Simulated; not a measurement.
Al2H3Cl: single-point calculation

System: Al2H3Cl.
Method: RKS PBE-D4/def2-TZVPP.

The geometry comes from this level: PBE0-D4/def2-TZVP.

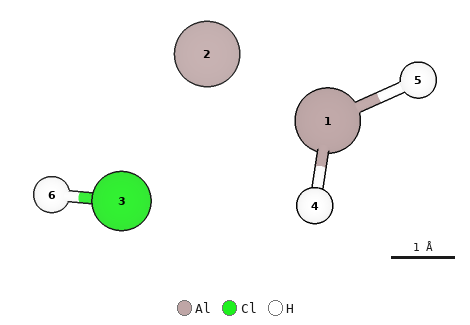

Figure 1. The structure as given in the input (ball-and-stick view, seen at a tilt; atoms are numbered from 1 in the order of the input). Sticks mark near contacts. Bond lengths as drawn: Al–H 1.61 Å and Cl–H 1.28 Å.

Input
```yaml
crystal:
  periodic: [false, false, false]
  atoms:
    - {symbol: Al, position_ang: [-1.036893, 0.907950, -0.707901]}
    - {symbol: Al, position_ang: [0.630725, 1.104234, 1.511428]}
    - {symbol: Cl, position_ang: [1.275075, -1.554190, 0.581139]}
    - {symbol: H, position_ang: [-1.114582, -0.398955, -1.651780]}
    - {symbol: H, position_ang: [-2.036909, 2.064313, -1.208221]}
    - {symbol: H, position_ang: [2.150609, -1.903221, 1.453147]}
basis:
  gaussian: {orbitals: def2-TZVPP}
hamiltonian: {xc: pbe, dispersion: d4}
```

Run on 2 threads of Intel Xeon @ 2.50GHz, 15 GiB of memory available, shared host.

Launch command:
```bash
dft run in.yaml --threads 2 --pin off --events-out ev --progress --plain --max-ram 4352MiB
```

The program's output
```
Functional definition: PBE
  name "PBE"
  cite "Perdew, Burke & Ernzerhof, Phys. Rev. Lett. 77, 3865 (1996) doi:10.1103/PhysRevLett.77.3865"
  parent pbe
  parameter kappa = 0.804
  parameter beta = 0.06672455060314922
  exchange = pbe_x(kappa = kappa, mu = beta*pi^2/3)
  correlation = pbe_c(beta = beta)
1009 factors; their error is unknown
mean field evaluation 1: about -25750.0612 eV, gradient 1.8e1 eV
mean field evaluation 2: about -25749.9042 eV, gradient 1.7e1 eV
mean field evaluation 4: about -25751.5720 eV, gradient 1.5e0 eV
mean field evaluation 8: about -25751.5767 eV, gradient 2.9e-2 eV
mean field evaluation 16: about -25751.5613 eV, gradient 3.7e-5 eV
mean field -25751.56132355 eV, -946.3524236054 hartree, gradient 3.7e-5 eV, S^2 0.000000; 0 other end points of the search recorded, 0 dependent functions left out
reference -25751.56136768 eV, -946.3524252270 hartree; 23, 23 occupied and 145, 145 virtual orbitals, 1009 factors
Total energy: -25751.70285050 eV, -946.3576246249 hartree
```

Key numbers

| quantity | value |
| --- | --- |
| outcome | converged |
| total energy | −25751.7029 eV |
| mean-field energy | −25751.5614 eV |
| dispersion energy | −0.1415 eV |
| SCF solution under orbital rotations | stable |
| wall time | 2.3 s (CPU time 4.1 s) |
| peak memory | 0.21 GiB |
